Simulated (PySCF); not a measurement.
# C8H20O4Si: NMR shifts

Wanted: NMR shifts for C8H20O4Si (`CCO[Si](OCC)(OCC)OCC`).

Computed with PySCF 2.14.0 and routines of our own; the level stands in each step. Atoms count from 0.

**What was measured.**

T. M. Alam, M. Henry, Phys. Chem. Chem. Phys. (a906445a), supplement reports: 29Si shift of Si3 in neat against TMS (internal) (neat liquid) -82.22 ppm.

How close the calculation comes is told below.

## 1. The starting structure

33 atoms, charge 0, multiplicity 1; geometry from: GFN2-xTB.

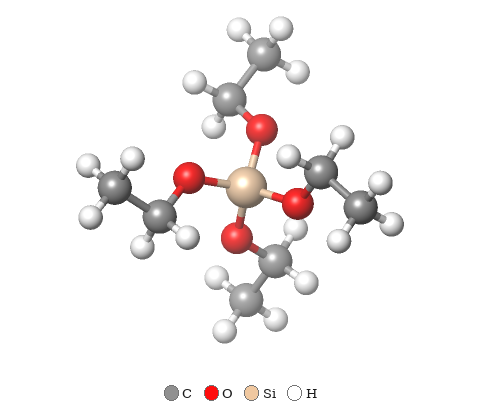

The starting geometry (carbon grey, oxygen red, silicon light orange, hydrogen white).

## 2. NMR shifts: GIAO KT3/pcSseg-1

Job settings and geometry (Å):

```
{"job": {"kind": "nmr", "xc": "KT3", "basis": "pcSseg-1", "pop": false}, "charge": 0, "multiplicity": 1}
C     -1.017669     0.709015     3.773327
C     -0.454986    -0.182118     2.675835
O     -0.644988     0.439498     1.423404
Si    -0.000141     0.000897    -0.000448
O     -0.551777     1.050074    -1.109732
C     -1.898204     1.344880    -1.412044
C     -1.960689     2.171532    -2.687913
O     -0.424644    -1.545778    -0.251155
C     -0.090243    -2.355992    -1.356836
C     -0.915102    -3.633841    -1.314874
O      1.621048     0.058382    -0.063913
C      2.442289     1.195033     0.092985
C      3.892615     0.756348     0.232131
H     -2.066750     0.915195     3.580112
H     -0.921402     0.215703     4.737131
H     -0.480008     1.653378     3.801173
H     -0.960780    -1.153343     2.667219
H      0.614075    -0.358090     2.838942
H     -2.335055     1.893626    -0.571104
H     -2.459116     0.411835    -1.536526
H     -2.990636     2.444234    -2.902936
H     -1.367882     3.074775    -2.573401
H     -1.562286     1.600593    -3.522723
H     -0.286461    -1.808865    -2.285832
H      0.980395    -2.583065    -1.316600
H     -1.973005    -3.398166    -1.398935
H     -0.628372    -4.285564    -2.136130
H     -0.750753    -4.150949    -0.373549
H      2.127998     1.754561     0.981108
H      2.314807     1.844525    -0.779443
H      4.537980     1.628110     0.304295
H      4.014798     0.147948     1.124663
H      4.184782     0.164722    -0.631083
```

With the program's defaults for keys left out, this is: GIAO KT3/pcSseg-1 NMR shielding, non-relativistic, gas phase.

Command:

```sh
> OMP_NUM_THREADS=1 python large_run.py task.json out
```

The driver reads the jobs from task.json and runs them one after another.

Log:

```text
start: PBE on a coarse grid of 25923 points
cycle   1  E = -905.8615867004  dE =  1.413e+00  |g| = 1.501e+00  |ddm| = 5.021e+00
cycle   2  E = -904.7808784178  dE =  1.081e+00  |g| = 2.770e+00  |ddm| = 4.091e+00
cycle   3  E = -906.2798446364  dE = -1.499e+00  |g| = 2.686e-01  |ddm| = 3.194e+00
cycle   4  E = -906.2921633742  dE = -1.232e-02  |g| = 1.211e-01  |ddm| = 2.833e-01
cycle   5  E = -906.2955729269  dE = -3.410e-03  |g| = 1.815e-02  |ddm| = 9.616e-02
cycle   6  E = -906.2956385939  dE = -6.567e-05  |g| = 3.650e-03  |ddm| = 1.670e-02
final grid: 231604 points
cycle   7  E = -918.7154977469  dE = -3.087e-02  |g| = 2.470e-01  |ddm| = 4.655e-01
cycle   8  E = -918.6966145392  dE =  1.888e-02  |g| = 3.951e-01  |ddm| = 4.659e-01
cycle   9  E = -918.7240273755  dE = -2.741e-02  |g| = 4.498e-02  |ddm| = 3.359e-01
cycle  10  E = -918.7243208455  dE = -2.935e-04  |g| = 3.235e-03  |ddm| = 3.272e-02
cycle  11  E = -918.7243215669  dE = -7.214e-07  |g| = 1.305e-03  |ddm| = 3.694e-03
cycle  12  E = -918.7243242238  dE = -2.657e-06  |g| = 2.710e-04  |ddm| = 1.229e-03
cycle  13  E = -918.7243260316  dE = -1.808e-06  |g| = 1.112e-04  |ddm| = 3.342e-04
cycle  14  E = -918.7243239254  dE =  2.106e-06  |g| = 3.759e-05  |ddm| = 1.040e-04
converged SCF energy = -918.7243239254

GIAO shielding tensors (ppm)
atom      isotropic    diamagn.    paramagn.     s11        s22        s33       span
  0 C      164.114     248.007     -83.892    147.382    160.803    184.157     36.775
  1 C      121.306     246.030    -124.724     91.571    108.773    163.575     72.005
  2 O      273.213     407.707    -134.494    238.477    253.860    327.301     88.824
  3 Si     458.451     895.430    -436.979    457.331    457.373    460.647      3.316
  4 O      273.179     407.705    -134.527    238.349    253.907    327.280     88.931
  5 C      121.303     246.031    -124.728     91.583    108.753    163.573     71.990
  6 C      164.125     247.987     -83.862    147.395    160.820    184.160     36.766
  7 O      273.133     407.714    -134.580    238.366    253.892    327.142     88.777
  8 C      121.289     245.994    -124.705     91.594    108.723    163.550     71.955
  9 C      164.082     248.007     -83.925    147.387    160.728    184.130     36.744
 10 O      273.170     407.705    -134.536    238.349    253.894    327.265     88.916
 11 C      121.312     246.028    -124.715     91.589    108.776    163.573     71.983
 12 C      164.103     248.013     -83.910    147.378    160.792    184.140     36.762
 13 H       30.375      30.854      -0.479     26.718     29.091     35.315      8.596
 14 H       30.772      27.009       3.762     26.920     27.758     37.638     10.718
 15 H       30.393      31.277      -0.884     26.673     29.300     35.207      8.534
 16 H       27.601      33.743      -6.142     21.513     28.743     32.548     11.035
 17 H       27.677      34.517      -6.839     22.056     28.537     32.439     10.383
 18 H       27.599      33.739      -6.140     21.509     28.737     32.550     11.041
 19 H       27.677      34.512      -6.835     22.053     28.546     32.432     10.379
 20 H       30.774      27.007       3.767     26.922     27.760     37.639     10.717
 21 H       30.375      30.844      -0.469     26.718     29.084     35.323      8.605
 22 H       30.394      31.278      -0.884     26.673     29.305     35.205      8.531
 23 H       27.676      34.506      -6.829     22.056     28.542     32.431     10.375
 24 H       27.598      33.731      -6.133     21.513     28.733     32.549     11.035
 25 H       30.391      31.278      -0.887     26.672     29.302     35.199      8.528
 26 H       30.774      27.009       3.765     26.921     27.764     37.637     10.716
 27 H       30.374      30.852      -0.478     26.723     29.082     35.317      8.594
 28 H       27.679      34.517      -6.839     22.055     28.545     32.435     10.380
 29 H       27.601      33.738      -6.137     21.512     28.740     32.552     11.040
 30 H       30.770      27.009       3.761     26.919     27.758     37.634     10.716
 31 H       30.393      31.282      -0.889     26.672     29.304     35.202      8.530
 32 H       30.373      30.847      -0.474     26.718     29.084     35.318      8.600
```

Wall time 27 s (1 thread of Arm Neoverse V1, shared host); peak memory 0.57 GiB.

Shifts follow as δ = σ(reference) − σ, with reference shieldings (ppm) from runs at the same level and on the same kind of geometry: 1H TMS 31.76, 13C TMS 184.7, 29Si TMS 361.7, 17O H2O 330.8. The references are single molecules in the gas phase, so shifts against H2O, NH3, PH3, H3PO4 or CFCl3 are not on the usual liquid scales and can be off by tens of ppm. Atoms listed in one row are averaged.

```csv
atoms,environment,σ (ppm),δ (ppm),measured
"C1, C5, C8, C11",sp3 CH2 bonded to O,121.3,63.4,–
"C0, C6, C9, C12",methyl carbon,164.1,20.6,–
"H16, H17, H18, H19, H23 and 3 more",hydrogen on an sp3 CH2 bonded to O,27.64,4.12,–
"H13, H14, H15, H20, H21 and 7 more",hydrogen on a methyl carbon,30.51,1.25,–
"O2, O4, O7, O10","oxygen bonded to C, Si",273.2,57.6,–
Si3,silicon bonded to 4 O,458.5,-96.8,-82.2
```

Measured values: liquid, neat; T. M. Alam, M. Henry, Phys. Chem. Chem. Phys. (a906445a), supplement, against TMS (internal).

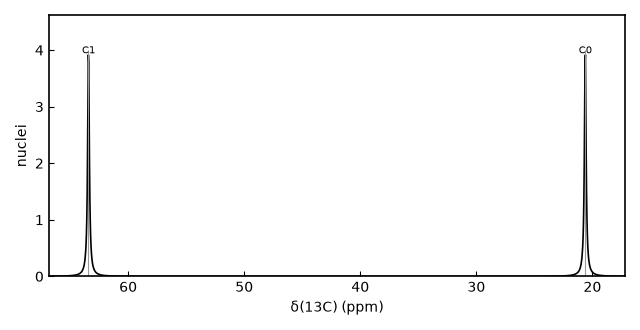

13C lines at the computed shifts, without couplings. Lines are broadened to a width of 0.17 ppm (Lorentzian).

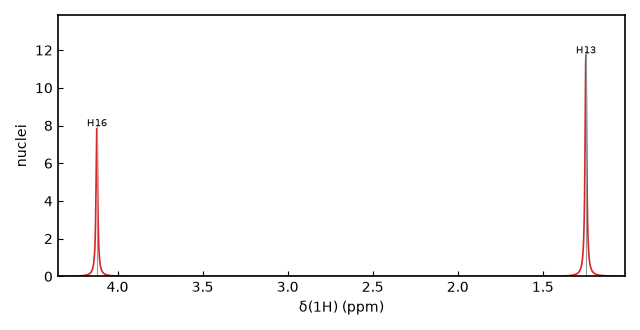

1H lines at the computed shifts, without couplings. Lines are broadened to a width of 0.01 ppm (Lorentzian).

## 3. What came out

| quantity | value |
| --- | --- |
| 13C shifts against TMS (KT3/pcSseg-1, means over atoms taken as alike) | 63.4, 20.6 ppm |
| 1H shifts against TMS (KT3/pcSseg-1, means over atoms taken as alike) | 4.12, 1.25 ppm |
| 17O shifts against H2O (KT3/pcSseg-1, means over atoms taken as alike) | 57.6 ppm |
| 29Si shifts against TMS (KT3/pcSseg-1) | -96.8 ppm |
| measured, and computed on the same scale | Si3 δ -82.2, -96.8 ppm |

**Reading.** C1, C5, C8, C11 (mean) (sp3 CH2 bonded to O) lies farthest downfield among carbon, at 63.4 ppm; deshielded by the electronegative neighbour. H16, H17, H18, H19, H23 and 3 more (mean) (hydrogen on an sp3 CH2 bonded to O) lies farthest downfield among hydrogen, at 4.12 ppm; its carbon carries O, which withdraws density. At KT3/pcSseg-1: The largest span, 89 ppm, is at O2, O4, O7, O10, where the paramagnetic term is -135 ppm. The one measured 29Si shift is missed by -14.6 ppm (computed less measured, unscaled). Vibration, temperature and solvent are missing from the calculation, and it holds one conformer, so part of the miss against the measured shifts is not the functional's.
